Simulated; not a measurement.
# Formation energy and levels of the vacancy V_F (site 2) in YF3 (Pnma)

Charge states of V_F (site 2) in YF3 (Pnma), set against the band edges. Model: a cell of 32 host atoms with 1 F taken out.

Calculated with an electronic-structure code; place-levels on PBEsol runs: charge-transition levels and formation energies with image-charge correction and potential alignment at the atomic sites; PAW set soft_1.

## (1) The structure

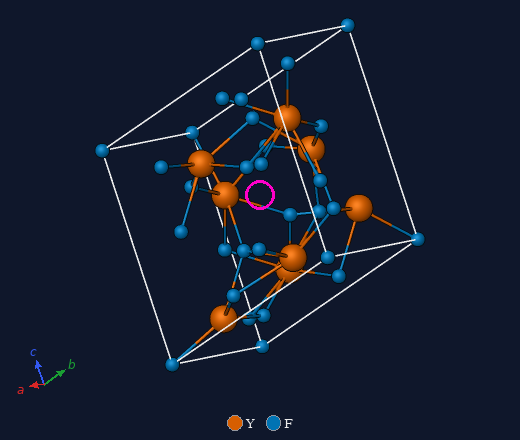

The starting structure, seen slightly off an axis (yttrium orange, fluorine blue). A ring marks the centre wherever it is empty. Bonds to atoms that aren't drawn are left out. Some periodic images of atoms are drawn too.

The cell holds 31 atoms: 8 Y and 23 F. Cell: a = 8.116 Å, b = 7.692 Å, c = 9.320 Å, α = 56.0°, β = 51.8°, γ = 72.2°. It derives from YF3 (space group Pnma). Nearest the centre at fractional (0.362, 0.260, 0.575): Y5 at 2.28 Å, Y2 at 2.28 Å, Y3 at 2.30 Å, F24 at 2.50 Å, F30 at 2.56 Å, F18 at 2.57 Å, F13 at 2.58 Å, F14 at 2.58 Å.

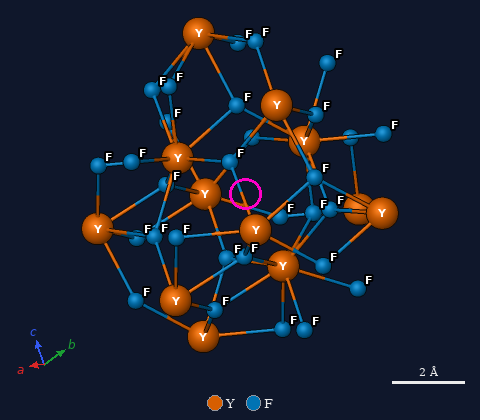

The atoms within 5 Å of the centre. A ring marks the centre wherever it is empty.

As a file:

```xyz
31
Lattice="0.0000 6.8393 4.3693 6.3308 0.0000 4.3693 6.3308 6.8393 0.0000" Properties=species:S:1:pos:R:3 pbc="T T T"
Y    10.3250    5.1295    4.1013
Y     3.9942    5.1295    4.1013
Y     5.5020    8.5492    1.9167
Y     5.5020    8.5492    6.2860
Y     7.1596    5.1295    2.4525
Y     7.1596    5.1295    6.8218
Y     8.6674    8.5492    4.6372
Y     2.3366    8.5492    4.6372
F     1.0449    2.9878    1.6515
F     7.3758    9.8272    6.0207
F     8.4513    3.8515    3.8361
F     2.1205    3.8515    3.8361
F    10.5412    7.2712    4.9024
F     4.2103    7.2712    4.9024
F     5.2859    6.4075    7.0871
F     3.3117    1.7098    2.5755
F     9.6425    8.5492    6.9447
F     6.1846    5.1295    4.7601
F     6.1846   11.9688    4.7601
F     6.4771    1.7098    3.9784
F     6.4771    8.5492    3.9784
F     3.0191    5.1295    1.7938
F     9.3500   11.9688    6.1631
F     7.3758    7.2712    1.6515
F     7.3758    7.2712    6.0207
F     8.4513    6.4075    3.8361
F     2.1205    6.4075    3.8361
F    10.5412    9.8272    4.9024
F     4.2103    9.8272    4.9024
F     5.2859    3.8515    2.7178
F    11.6167   10.6908    7.0871
```

Screening for the image-charge correction: ε∞ = (2.82, 2.74, 2.68), ε0 = (10.04, 9.92, 15.72), from a response run on this crystal (DFPT, PBEsol) at that run's own cell.

The cell's shortest repeat is 7.7 Å.

## (2) The runs of each charge state

A transition level is the Fermi level at which two charge states cost the same, so each charge needs its own total energy, at its own relaxed structure.

The atoms start from small random displacements. Forces are taken at one point at (¼, ¼, ¼). The cell holds 1 electron more than the neutral one, with a uniform background that keeps it neutral on the whole.

The sampling was tested on the host first: at the k-points planned (1x1x1 shifted 0.25 0.25 0.25) its energy lies 0.001 eV an atom from the dense-mesh value, under the bound of 0.02 eV set for this test; that bounds the host's error, not the defect's.

One of the inputs; charge, spin and start change from state to state.

Contents of qm1.relax/input.yaml:

```yaml
crystal:
  lattice:
    - [0.0, 6.83932998, 4.36925667]
    - [6.33081894, 0.0, 4.36925667]
    - [6.33081894, 6.83932998, 0.0]
  atoms:
    - { symbol: "Y", position: [0.0288841, 0.90979782, 0.7211159] }
    - { symbol: "Y", position: [0.5288841, 0.40979782, 0.2211159] }
    - { symbol: "Y", position: [0.40979782, 0.0288841, 0.84020218] }
    - { symbol: "Y", position: [0.90979782, 0.5288841, 0.34020218] }
    - { symbol: "Y", position: [0.09020218, 0.4711159, 0.65979782] }
    - { symbol: "Y", position: [0.59020218, 0.9711159, 0.15979782] }
    - { symbol: "Y", position: [0.4711159, 0.59020218, 0.7788841] }
    - { symbol: "Y", position: [0.9711159, 0.09020218, 0.2788841] }
    - { symbol: F, position: [0.32488791, 0.05308451, 0.11197118] }
    - { symbol: F, position: [0.82488791, 0.55308451, 0.61197118] }
    - { symbol: F, position: [0.05308451, 0.82488791, 0.51005639] }
    - { symbol: F, position: [0.55308451, 0.32488791, 0.01005639] }
    - { symbol: F, position: [0.26005639, 0.86197118, 0.80308451] }
    - { symbol: F, position: [0.76005639, 0.36197118, 0.30308451] }
    - { symbol: F, position: [0.36197118, 0.26005639, 0.57488791] }
    - { symbol: F, position: [0.86197118, 0.76005639, 0.07488791] }
    - { symbol: F, position: [0.15817318, 0.43127629, 0.09182682] }
    - { symbol: F, position: [0.65817318, 0.93127629, 0.59182682] }
    - { symbol: F, position: [0.43127629, 0.65817318, 0.31872371] }
    - { symbol: F, position: [0.93127629, 0.15817318, 0.81872371] }
    - { symbol: F, position: [0.06872371, 0.84182682, 0.18127629] }
    - { symbol: F, position: [0.56872371, 0.34182682, 0.68127629] }
    - { symbol: F, position: [0.34182682, 0.06872371, 0.40817318] }
    - { symbol: F, position: [0.84182682, 0.56872371, 0.90817318] }
    - { symbol: F, position: [0.13802882, 0.23994361, 0.92511209] }
    - { symbol: F, position: [0.63802882, 0.73994361, 0.42511209] }
    - { symbol: F, position: [0.23994361, 0.63802882, 0.69691549] }
    - { symbol: F, position: [0.73994361, 0.13802882, 0.19691549] }
    - { symbol: F, position: [0.44691549, 0.67511209, 0.98994361] }
    - { symbol: F, position: [0.94691549, 0.17511209, 0.48994361] }
    - { symbol: F, position: [0.17511209, 0.44691549, 0.38802882] }
    - { symbol: F, position: [0.67511209, 0.94691549, 0.88802882] }
  supercell: [1, 1, 1]
  defects: [{ vacancy: 14 }]
total_charge: -1
basis:
  ecutwfc: 420
  xc_grid: 2
hamiltonian:
  xc: pbesol
  pseudopotentials: { kind: paw, paw: { folder: soft_1 }, xc_functional: pbe }
kpoints:
  mp_grid: { grid: [1, 1, 1], shift: [0.25, 0.25, 0.25] }
scf:
  occupations: { method: fixed }
  max_iter: 60
output:
  forces: true
  charged_corrections: { epsilon: [2.82, 2.74, 2.68], static_epsilon: [10.04, 9.92, 15.72] }
relax:
  f_tol: 0.03
  max_steps: 80
  random_displacement: { seed: 9425 }
checkpoint:
  write: "../qm1.relax.run"
  compress: false
  write_wavefunctions: true
  write_every: 100000
```

Launch:

```sh
dft run input.yaml --threads 4 --pin off --max-ram 15073MiB --backend cpu --events-out ev --progress --plain --runs-dir out
```

Defect states can disperse in a cell of this size, so the energy is taken again at a 2×2×2 shifted mesh, on the relaxed structure.

The run of this state that the levels use, under PBEsol:

Contents of qm1.point/input.yaml:

```yaml
crystal:
  checkpoint: "../qm1.relax.run"
  host: checkpoint
total_charge: -1
basis:
  ecutwfc: 420
  xc_grid: 2
hamiltonian:
  xc: pbesol
  pseudopotentials: { kind: paw, paw: { folder: soft_1 }, xc_functional: pbe }
kpoints:
  mp_grid: { grid: [2, 2, 2], shift: [0.5, 0.5, 0.5] }
scf:
  occupations: { method: fermi_dirac, width: 0.01 }
  max_iter: 60
output:
  forces: true
  eigenvalues: true
  charged_corrections:
    epsilon: [2.82, 2.74, 2.68]
    static_epsilon: [10.04, 9.92, 15.72]
    defect_position: [0.361971, 0.260056, 0.574888]
  eigenstates: { localisation: true }
  populations: true
  band_densities: [{ bands: [v1, v1] }, { bands: [c1, c1] }]
  write_density: true
  write_potential: true
  volumetric_format: npy
checkpoint:
  read: "../qm1.relax.run"
  write: "../qm1.point.run"
  compress: false
  write_wavefunctions: false
  write_every: 100000
```

Relaxations under PBEsol at one point at (¼, ¼, ¼); times on 4 threads of Arm Neoverse V1, shared host:

```
charge  moment (μB)  occupations    outcome  steps  largest displacement against the far atoms (Å)  time
    −1            0        fixed  converged      6                                            0.12  13 s
     0            1        fixed  converged      5                                            0.07  24 s
    +1            0        fixed  converged      4                                            0.33  11 s
```

Single points under PBEsol at a 2×2×2 shifted mesh; times on 4 threads of Arm Neoverse V1, shared host:

```
charge  moment (μB)  occupations    outcome  time
    −1            0  fermi-dirac  converged  13 s
     0            1  fermi-dirac  converged  29 s
    +1            0  fermi-dirac  converged  12 s
```

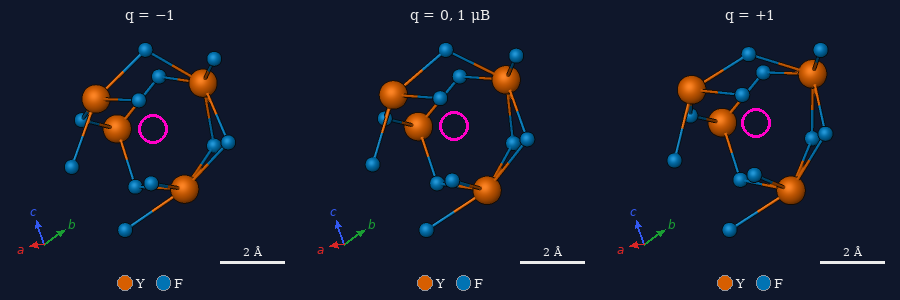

The structures near the centre after relaxation with PBEsol, by charge. A ring marks the centre wherever it is empty.

Distances (Å) from the ideal centre to the nearest atoms after relaxation with PBEsol:

```
charge  moment (μB)      1.      2.      3.      4.      5.      6.
    −1            0  Y 2.17  Y 2.17  Y 2.22  F 2.52  F 2.58  F 2.60
     0            1  Y 2.27  Y 2.29  Y 2.30  F 2.42  F 2.52  F 2.53
    +1            0  F 2.17  F 2.36  Y 2.38  F 2.39  F 2.40  Y 2.41
```

## (3) Levels against the band edges, PBEsol, a 2×2×2 shifted mesh

A charged cell interacts with its images and the background, and its potential has another zero than the host's. place-levels removes the first by a point-charge model, screened by the static dielectric constant since the ions have relaxed around the charge, and the second by comparing potentials at atoms far from the defect.

The host is a run of the defect-free crystal in the same cutoffs, grids and k-points, so that basis and sampling errors cancel in part in the differences. Its band edges come from a run of the primitive cell that searches the zone for them. Chemical potentials are energies per atom of F (F2 molecule), run with the same functional and cutoff.

Contents of levels.point.yaml:

```yaml
host:
  run: host.point.run
  levels_from: { run: edges.point.run }
states: [qm1.point.run, q0_M1.point.run, qp1.point.run]
geometry_from:
  qm1.point.run: qm1.relax.run
  q0_M1.point.run: q0_M1.relax.run
  qp1.point.run: qp1.relax.run
  host.point.run: host.relax.run
chemical_potentials:
  F:
    energy: -797.650638
    dataset: "<sha256 of the dataset>"
epsilon: [2.82, 2.74, 2.68]
static_epsilon: [10.04, 9.92, 15.72]
vertical:
  - { from: qm1.point.run, to: qm1.point_neutral.run }
  - { from: qp1.point.run, to: qp1.point_neutral.run }
```

Launch:

```sh
dft place-levels levels.point.yaml -- --threads 4 --pin off --max-ram 15073MiB
```

Numbers of over 12 decimals in the logs are rounded to 6 here.

The log of the run:

```text
[... repeated set-up lines and file paths are left out, and long positions are rounded to six places ...]
(+1/0) 5.783 eV above the valence edge, 2.102 eV under the conduction edge
(0/-1) 6.599 eV above the valence edge, 1.287 eV under the conduction edge
formation energy of charge +1: +0.641 eV with the Fermi level at the valence edge
formation energy of charge 0: +6.424 eV with the Fermi level at the valence edge
formation energy of charge -1: +13.023 eV with the Fermi level at the valence edge
vertical -1 to 0: no energy, since no alignment is typed
  the change from vertical[0].from (qm1.point.run) to vertical[0].to (qm1.point_neutral.run): by its potential at epsilon [2.82, 2.74, 2.68] it stands at 0.354 0.276 0.611, with an rms radius of about 1.7 Å (0.9 1.0 1.0 Å across the planes of the cell's [...]
vertical +1 to 0: no energy, since no alignment is typed
  the change from vertical[1].from (qp1.point.run) to vertical[1].to (qp1.point_neutral.run): by its potential at epsilon [2.82, 2.74, 2.68] it stands at 0.375 0.282 0.581, with an rms radius of about 1.8 Å (0.9 1.0 1.2 Å across the planes of the cell's [...]
  edges by pbesol of host.levels_from (edges.point.run), its mesh sampled to repeats of 26.22 Å (the valence edge +0.018 eV and the conduction edge -0.067 eV from those of the host's own run), gap 7.886 eV; the host is sampled to repeats of 15.38 Å
  the defect's cells are sampled to repeats of 15.38 Å, like sampling
  charge +1: -48844.6389 eV with its correction of -0.032 eV, at epsilon [10.04, 9.92, 15.72], aligned at sites: -0.2783 eV, mean over 16 atomic sites at or beyond 3.85 Å from the defect at [0.3620, 0.2601, 0.5749], with +0.038345 for the charge's moments and [...]
  charge 0: +0.000 eV for its dipole among its images, +0.000 omitted
  charge -1: -48821.1165 eV with its correction of +0.420 eV, at epsilon [10.04, 9.92, 15.72], aligned at sites: -0.1743 eV, mean over 16 atomic sites at or beyond 3.85 Å from the defect at [0.3620, 0.2601, 0.5749], with -0.025228 for the charge's moments and [...]
  of states[2] (qp1.point.run): it parts from the run at its places by a charge that spreads by about 1.2 Å along one vector (1.1 Å or more is wide), by its potential at epsilon [2.82, 2.74, 2.68], taken for that of held ions (one typed too small widens it), [...]
  of states[1] (q0_M1.point.run): its displacements don't fall off away from the defect: farther atoms stand 0.017 Å off the host's places. [...]
  of states[0] (qm1.point.run): its alignment with the host at atomic sites is doubtful: the mean over the far sites moves by -0.0604 eV from their farther parts to their nearer, more than 0.05 eV. [...]
  of vertical[0].from (qm1.point.run): its displacements don't fall off away from the defect: farther atoms stand 0.04 Å off the host's places. [...]
  of vertical[0].to (qm1.point_neutral.run): its displacements don't fall off away from the defect: farther atoms stand 0.04 Å off the host's places. [...]
  of vertical[1].from (qp1.point.run): its displacements don't fall off away from the defect: farther atoms stand 0.07 Å off the host's places. [...]
  of vertical[1].to (qp1.point_neutral.run): its displacements don't fall off away from the defect: farther atoms stand 0.07 Å off the host's places. [...]
```

It took 0.28 s on 4 threads of Arm Neoverse V1, shared host.

Under PBEsol the gap is 7.89 eV, (+1/0) 5.78, (0/−1) 6.60 eV.

Levels between the charges placed, in eV above the valence top:

```
        gap (eV)  (+1/0)  (0/−1)
PBEsol      7.89    5.78    6.60
```

Corrections by state:

```
charge  moment (μB)  image terms and alignment (eV)  band filling (eV)                                 ε used  over the lowest of its charge, as the program ranks them, band filling apart (eV)
    +1          0.0                          -0.032                  -  principal values (9.92, 10.04, 15.72)                                                                              0.000
     0          1.0                           0.000                  -                                      -                                                                              0.000
    −1          0.0                           0.420                  -  principal values (9.92, 10.04, 15.72)                                                                              0.000
```

The charged structures listed were also run neutral, and place-levels reads from each pair, by the potential or the spins, how wide the charge is by which they differ; that can be the carrier of either run.

```
charge  rms radius (Å)  spread where it is widest against the cell (Å)  wide from (Å)  reading
    +1             1.8                                            1.19           1.10     wide
    −1             1.7                                            1.03           1.10   narrow
```

The neutral runs of these pairs need not share the spin of the lowest neutral state, and very wide values only mean spread over the cell.

From the program's caveats on the states, each cut to its opening words:

- charge +1: it parts from the run at its places by a charge that spreads by about 1.2 Å along one vector (1.1 Å or more is wide), by its potential at epsilon [2.82, 2.74, [...]
- charge +1: the far atoms show a dipole or second moment of the defect's charge, for which the correction takes or leaves out 0.711 eV: further moments aren't read, and [...]
- charge +1: its displacements don't fall off away from the defect: farther atoms stand 0.07 Å off the host's places
- charge 0 (1 μB): its displacements don't fall off away from the defect: farther atoms stand 0.017 Å off the host's places
- charge −1: its alignment with the host at atomic sites is doubtful: the mean over the far sites moves by -0.0604 eV from their farther parts to their nearer, more than [...]
- charge −1: the far atoms show a dipole or second moment of the defect's charge, for which the correction takes or leaves out 0.939 eV: further moments aren't read, and [...]
- charge −1: its displacements don't fall off away from the defect: farther atoms stand 0.04 Å off the host's places

Chemical potentials of the elements' reference phases, run alike. Formation energy by charge state (elemental references; gap 7.89 eV):

```
charge  at valence top (eV)  at conduction bottom (eV)  correction included (eV)
    +1                 0.64                       8.53                     -0.03
     0                 6.42                       6.42                      0.00
    −1                13.02                       5.14                      0.42
```

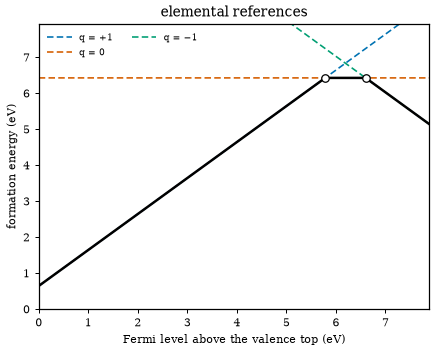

Formation energy against Fermi level; the thick line follows the lowest charge state and circles mark the transition levels.

The charge transition levels (eV, zero at the valence-band top of the host):

```
      conduction bottom  valence top
V_F2               7.89         0.00
```

```
       level  energy (eV)
V_F2  (+1/0)         5.78
V_F2  (0/−1)         6.60
```

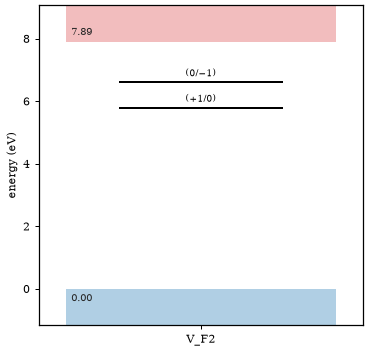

Charge transition levels. Shaded: valence and conduction bands.

## (4) Effect of the sampling

The relaxations' own energies give the levels at their sampling, for comparison.

Contents of levels.relax_mesh.yaml:

```yaml
host:
  run: host.relax.run
  levels_from: { run: edges.relax.run }
states: [qm1.relax.run, q0_M1.relax.run, qp1.relax.run]
chemical_potentials:
  F:
    energy: -797.650638
    dataset: "<sha256 of the dataset>"
```

Launch:

```sh
dft place-levels levels.relax_mesh.yaml -- --threads 4 --pin off --max-ram 15073MiB
```

The log of the run:

```text
(+1/0) 5.734 eV above the valence edge, 2.151 eV under the conduction edge
(0/-1) 6.509 eV above the valence edge, 1.377 eV under the conduction edge
formation energy of charge +1: +0.649 eV with the Fermi level at the valence edge
formation energy of charge 0: +6.383 eV with the Fermi level at the valence edge
formation energy of charge -1: +12.892 eV with the Fermi level at the valence edge
  edges by pbesol of host.levels_from (edges.relax.run), its mesh sampled to repeats of 26.22 Å (the valence edge +0.073 eV and the conduction edge -0.154 eV from those of the host's own run), gap 7.886 eV; the host is sampled to repeats of 7.69 Å
[... the lines on each state left out ...]
```

Wall time 0.11 s (4 threads).

Levels between neighbouring charges, in eV above the valence top:

```
                        gap (eV)  (+1/0)  (0/−1)
one point at (¼, ¼, ¼)      7.89    5.73    6.51
  a 2×2×2 shifted mesh      7.89    5.78    6.60
```

Going from one point at (¼, ¼, ¼) to a 2×2×2 shifted mesh moves the levels that carry no band-filling term by up to 0.09 eV and formation energies against the elements by up to 0.13 eV.

## (5) Levels against the band edges, PBEsol, threads 1

The energy is taken again at a 2×2×2 shifted mesh, on the same structure.

qm1.s0/input.yaml, as its differences from qm1.point/input.yaml of step 2:

```diff
@@ -22,11 +22,4 @@
     defect_position: [0.361971, 0.260056, 0.574888]
-  eigenstates: { localisation: true }
-  populations: true
-  band_densities: [{ bands: [v1, v1] }, { bands: [c1, c1] }]
-  write_density: true
-  write_potential: true
-  volumetric_format: npy
 checkpoint:
-  read: "../qm1.relax.run"
-  write: "../qm1.point.run"
+  write: "../qm1.s0.run"
   compress: false
```

Wall time 51 s (1 thread); peak memory 0.74 GiB.

Contents of levels.s0.yaml:

```yaml
host:
  run: host.s0.run
  levels_from: { run: edges.s0.run }
states: [qm1.s0.run, q0_M1.s0.run, qp1.s0.run]
geometry_from:
  qm1.s0.run: qm1.relax.run
  q0_M1.s0.run: q0_M1.relax.run
  qp1.s0.run: qp1.relax.run
  host.s0.run: host.relax.run
```

Launch:

```sh
dft place-levels levels.s0.yaml -- --threads 1 --pin off --max-ram 15073MiB
```

The log of the run:

```text
(+1/0) 5.783 eV above the valence edge, 2.102 eV under the conduction edge
(0/-1) 6.599 eV above the valence edge, 1.287 eV under the conduction edge
  edges by pbesol of host.levels_from (edges.s0.run), its mesh sampled to repeats of 26.22 Å (the valence edge +0.018 eV and the conduction edge -0.067 eV from those of the host's own run), gap 7.886 eV; the host is sampled to repeats of 15.38 Å
[... the lines on each state left out ...]
```

Wall time 0.17 s (1 thread).

Under PBEsol the gap is 7.89 eV, (+1/0) 5.78, (0/−1) 6.60 eV.

## (6) Placing the levels, PBEsol, threads 2

qm1.s1/input.yaml, as its differences from qm1.s0/input.yaml of step 5:

```diff
@@ -23,3 +23,3 @@
 checkpoint:
-  write: "../qm1.s0.run"
+  write: "../qm1.s1.run"
   compress: false
```

The job ended after 26 s (2 threads; peak memory 0.92 GiB; 51 s of CPU time).

Contents of levels.s1.yaml:

```yaml
host:
  run: host.s1.run
  levels_from: { run: edges.s1.run }
states: [qm1.s1.run, q0_M1.s1.run, qp1.s1.run]
geometry_from:
  qm1.s1.run: qm1.relax.run
  q0_M1.s1.run: q0_M1.relax.run
  qp1.s1.run: qp1.relax.run
  host.s1.run: host.relax.run
```

Launch:

```sh
dft place-levels levels.s1.yaml -- --threads 2 --pin off --max-ram 15073MiB
```

The log of the run:

```text
(+1/0) 5.783 eV above the valence edge, 2.102 eV under the conduction edge
(0/-1) 6.599 eV above the valence edge, 1.287 eV under the conduction edge
[...]
[... the lines on each state left out ...]
```

The job ended after 0.18 s (2 threads).

Under PBEsol the gap is 7.89 eV, (+1/0) 5.78, (0/−1) 6.60 eV; the stage before (PBEsol) gave a gap of 7.89 eV and levels within 0.00 eV of these.

(Continued in part 2 of 2.)

[Logs are printed without paths, hosts, clocks, repeated set-up lines and the standing remarks that a program may print on its own settings, such as how far it seeks lower states.]

[Hosts, paths, dates, database ids (printed as entryN), source tags and the programs' standing remarks are cut or masked in the printed files.]

[Where a table of states has a column of steps, it counts the stored structures, which are thinned; the runs took as many ionic steps or more.]

[A defect's name tells the site on which it was built; relaxed atoms can leave that site.]

[For some hosts the program warned that the k-mesh of the response run may be too coarse for force constants and the static dielectric constant; such warnings are not shown here.]
